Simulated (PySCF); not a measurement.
# Cl3HSi (trichlorosilane): levels of theory compared

Wanted: a comparison of 3 runs (CAM-B3LYP/def2-SVPD, r2SCAN/def2-SVPD, SCS-MP2/def2-SVPD) of Cl3HSi (trichlorosilane). Input form: a Python script.

The results are computed with PySCF 2.14.0.

## Step 1: Starting point

The species is Cl3HSi (5 atoms), typed as a singlet with charge 0. SMILES: `Cl[SiH](Cl)Cl`. The shape comes from GFN2-xTB, which is rough for such elements, and wasn't checked as a minimum.

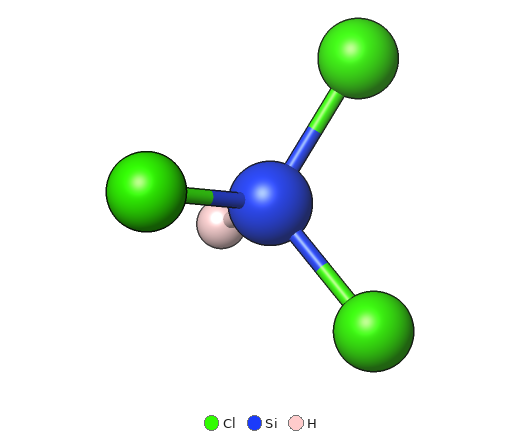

The structure, seen from a chosen angle (chlorine green, silicon blue, hydrogen pink).

## Step 2: A single-point energy at CAM-B3LYP/def2-SVPD (run 1)

File input.py:

```python
from pyscf import gto, dft

system = gto.M(
    atom='''
Cl       1.673560      -0.567090       0.885730
Si      -0.079730      -0.011930       0.073790
Cl       0.015610       1.916920      -0.485430
Cl      -0.473560      -1.160600      -1.528280
H       -1.135880      -0.177300       1.054190
''',
    basis='def2-svpd',
    spin=0,
    max_memory=1860,
    charge=0,
    verbose=3,
)

mf = dft.RKS(system, xc='cam-b3lyp')
mf.grids.level = 5
mf.conv_tol = 1e-10
mf.kernel()
if not mf.converged:
    mf = mf.newton().run(mf.mo_coeff, mf.mo_occ)

energy = mf.e_tot
print(f'total energy: {energy:.8f} hartree')
```

The run is started by

```console
$ OMP_NUM_THREADS=1 python input.py
```

Output:

```text
converged SCF energy = -1670.37848194496
total energy: -1670.37848194 hartree
```

Wall time 19 s (1 thread of Intel Xeon 6975P-C (Granite Rapids), shared host); peak memory 0.61 GiB.

## Step 3: A single-point energy at r2SCAN/def2-SVPD (run 2)

File input.xyz:

```xyz
5

Cl     1.673560    -0.567090     0.885730
Si    -0.079730    -0.011930     0.073790
Cl     0.015610     1.916920    -0.485430
Cl    -0.473560    -1.160600    -1.528280
H     -1.135880    -0.177300     1.054190
```

File run.py:

```python
from pyscf import gto, dft

mol = gto.M(
    atom='input.xyz',
    verbose=4,
    basis='def2-svpd',
    max_memory=1860,
    charge=0,
)

mf = dft.RKS(mol)
mf.xc = 'r2scan'
mf.grids.level = 5
mf.conv_tol = 1e-10
mf.kernel()
if not mf.converged:
    mf = mf.newton().run(mf.mo_coeff, mf.mo_occ)

etot = mf.e_tot
print('E(%s) = %.9f' % ('R2SCAN', etot))
```

The run is started by

```console
$ OMP_NUM_THREADS=1 python run.py
```

Output:

```text
PySCF version 2.14.0

[INPUT] num. atoms = 5
[INPUT] num. electrons = 66
[INPUT] charge = 0
[INPUT] spin (= nelec alpha-beta = 2S) = 0
[INPUT] symmetry False subgroup None
[INPUT] Mole.unit = angstrom
[INPUT] Symbol           X                Y                Z      unit          X                Y                Z       unit  Magmom
[INPUT]  1 Cl     1.673560000000  -0.567090000000   0.885730000000 AA    3.162570053027  -1.071644787980   1.673787120311 Bohr   0.0
[INPUT]  2 Si    -0.079730000000  -0.011930000000   0.073790000000 AA   -0.150667863912  -0.022544432666   0.139442890732 Bohr   0.0
[INPUT]  3 Cl     0.015610000000   1.916920000000  -0.485430000000 AA    0.029498624804   3.622453802701  -0.917329752648 Bohr   0.0
[INPUT]  4 Cl    -0.473560000000  -1.160600000000  -1.528280000000 AA   -0.894898703549  -2.193216140170  -2.888030641650 Bohr   0.0
[INPUT]  5 H     -1.135880000000  -0.177300000000   1.054190000000 AA   -2.146502110371  -0.335048441885   1.992130383255 Bohr   0.0

nuclear repulsion = 342.179792878344
number of shells = 47
number of NR pGTOs = 187
number of NR cGTOs = 113
basis = def2-svpd
ecp = {}

******** <class 'pyscf.dft.rks.RKS'> ********
method = RKS
initial guess = minao
damping factor = 0
level_shift factor = 0
DIIS = <class 'pyscf.scf.diis.CDIIS'>
diis_start_cycle = 1
diis_space = 8
diis_damp = 0
SCF conv_tol = 1e-10
SCF conv_tol_grad = None
SCF max_cycles = 50
direct_scf = True
direct_scf_tol = 1e-13
XC library pyscf.dft.libxc version 7.0.0
    S. Lehtola, C. Steigemann, M. J.T. Oliveira, and M. A.L. Marques.,  SoftwareX 7, 1–5 (2018)
XC functionals = r2scan
    J. W. Furness, A. D. Kaplan, J. Ning, J. P. Perdew, and J. Sun.,  J. Phys. Chem. Lett. 11, 8208-8215 (2020)
    J. W. Furness, A. D. Kaplan, J. Ning, J. P. Perdew, and J. Sun.,  J. Phys. Chem. Lett. 11, 9248-9248 (2020)
    J. W. Furness, A. D. Kaplan, J. Ning, J. P. Perdew, and J. Sun.,  J. Phys. Chem. Lett. 11, 8208-8215 (2020)
    J. W. Furness, A. D. Kaplan, J. Ning, J. P. Perdew, and J. Sun.,  J. Phys. Chem. Lett. 11, 9248-9248 (2020)
radial grids:
    Treutler-Ahlrichs [JCP 102, 346 (1995); DOI:10.1063/1.469408] (M4) radial grids

becke partition: Becke, JCP 88, 2547 (1988); DOI:10.1063/1.454033
pruning grids: <function nwchem_prune>
grids dens level: 5
symmetrized grids: False
atomic radii adjust function: <function treutler_atomic_radii_adjust>
small_rho_cutoff = 0
Set gradient conv threshold to 1e-05
Initial guess from minao.
tot grids = 196240
init E= -1670.59812611652
  HOMO = -0.348760221397076  LUMO = -0.0364280542420392  gap/eV = 8.49899
cycle= 1 E= -1670.20436266225  delta_E= 0.394  |g|= 0.298  |ddm|= 2.97
  HOMO = -0.29206947494351  LUMO = -0.0316049576470157  gap/eV = 7.08760
cycle= 2 E= -1670.18313967088  delta_E= 0.0212  |g|= 0.399  |ddm|= 1.01
  HOMO = -0.307787628149165  LUMO = -0.0197759780857356  gap/eV = 7.83720
cycle= 3 E= -1670.22686182453  delta_E= -0.0437  |g|= 0.0592  |ddm|= 0.618
  HOMO = -0.312558030765925  LUMO = -0.0255000759357809  gap/eV = 7.81124
cycle= 4 E= -1670.2279229294  delta_E= -0.00106  |g|= 0.0109  |ddm|= 0.0884
  HOMO = -0.311097036553627  LUMO = -0.0239519353271391  gap/eV = 7.81362
cycle= 5 E= -1670.22795442217  delta_E= -3.15e-05  |g|= 0.00181  |ddm|= 0.0218
  HOMO = -0.311349053276998  LUMO = -0.024197107480985  gap/eV = 7.81380
cycle= 6 E= -1670.22795559857  delta_E= -1.18e-06  |g|= 0.000427  |ddm|= 0.00521
  HOMO = -0.311330634515306  LUMO = -0.0241747286250922  gap/eV = 7.81391
cycle= 7 E= -1670.22795565353  delta_E= -5.5e-08  |g|= 0.000115  |ddm|= 0.000855
  HOMO = -0.311320852020371  LUMO = -0.0241681820063504  gap/eV = 7.81382
cycle= 8 E= -1670.22795565764  delta_E= -4.11e-09  |g|= 5.03e-06  |ddm|= 0.000207
  HOMO = -0.311321059766749  LUMO = -0.0241684124926715  gap/eV = 7.81382
cycle= 9 E= -1670.22795565766  delta_E= -2.18e-11  |g|= 6.51e-07  |ddm|= 1.49e-05
  HOMO = -0.311321129440528  LUMO = -0.0241685007114643  gap/eV = 7.81382
Extra cycle  E= -1670.22795565765  delta_E= 8.64e-12  |g|= 7.9e-07  |ddm|= 3.49e-06
converged SCF energy = -1670.22795565765
E(R2SCAN) = -1670.227955658
```

It took 17 s on 1 thread of Intel Xeon 6975P-C (Granite Rapids), shared host; peak memory 0.62 GiB.

## Step 4: The energy at SCS-MP2/def2-SVPD (run 3)

File run.py:

```python
from pyscf import gto, scf, mp

mol = gto.Mole()
mol.atom = '''
Cl     3.162570    -1.071645     1.673787
Si    -0.150668    -0.022544     0.139443
Cl     0.029499     3.622454    -0.917330
Cl    -0.894899    -2.193216    -2.888031
H     -2.146502    -0.335048     1.992130
'''
mol.max_memory = 1860
mol.unit = 'bohr'
mol.verbose = 3
mol.spin = 0
mol.basis = 'def2-svpd'
mol.build()

mf = scf.RHF(mol)
mf.conv_tol = 1e-10
mf.kernel()
if not mf.converged:
    mf = mf.newton().run(mf.mo_coeff, mf.mo_occ)

pt = mp.MP2(mf, frozen=20).run()
e_final = mf.e_tot + 1.2 * pt.e_corr_os + pt.e_corr_ss / 3
print('E(%s) = %.9f' % ('SCS-MP2', e_final))
```

The run is started by

```console
$ OMP_NUM_THREADS=1 python run.py
```

Output:

```text
converged SCF energy = -1667.66186570937
E(RMP2) = -1668.19143789354  E_corr = -0.529572184165142
E(SCS-RMP2) = -1668.17490314169  E_corr = -0.513037432313467
E(SCS-MP2) = -1668.174903142
```

It took 2.4 s on 1 thread of Intel Xeon 6975P-C (Granite Rapids), shared host; peak memory 0.33 GiB.

## Step 5: The series

| run | level | integration grid | frozen core orbitals | energy (Eh) | dipole moment (D) of the reference | HOMO energy (eV) | LUMO energy (eV) | wall time |
| --- | --- | --- | --- | --- | --- | --- | --- | --- |
| 1 | CAM-B3LYP/def2-SVPD | 5 | – | -1670.378482 | 0.85 | -10.82 | 0.77 | 19 s |
| 2 | r2SCAN/def2-SVPD | 5 | – | -1670.227956 | 0.78 | -8.47 | -0.66 | 17 s |
| 3 | SCS-MP2/def2-SVPD | – | 20 | -1668.174903 | 0.94 | -12.77 | 2.11 | 2.4 s |

## Step 6: Outcome

| quantity | value |
| --- | --- |
| run 3: total energy | -1668.17490 Eh |
| run 3: dipole moment (Hartree–Fock density) | 0.94 D |
| run 3: HOMO energy (Hartree–Fock orbitals) | -12.77 eV |
| run 3: LUMO energy (Hartree–Fock orbitals) | 2.11 eV |
| run 3: HOMO–LUMO gap (Hartree–Fock orbitals) | 14.88 eV |
| run 3: correlation energy (20 core orbitals frozen) | -513.0 mEh |

Totals of different functionals can't be ranked against each other. All runs together took 39 s, the longest 19 s.
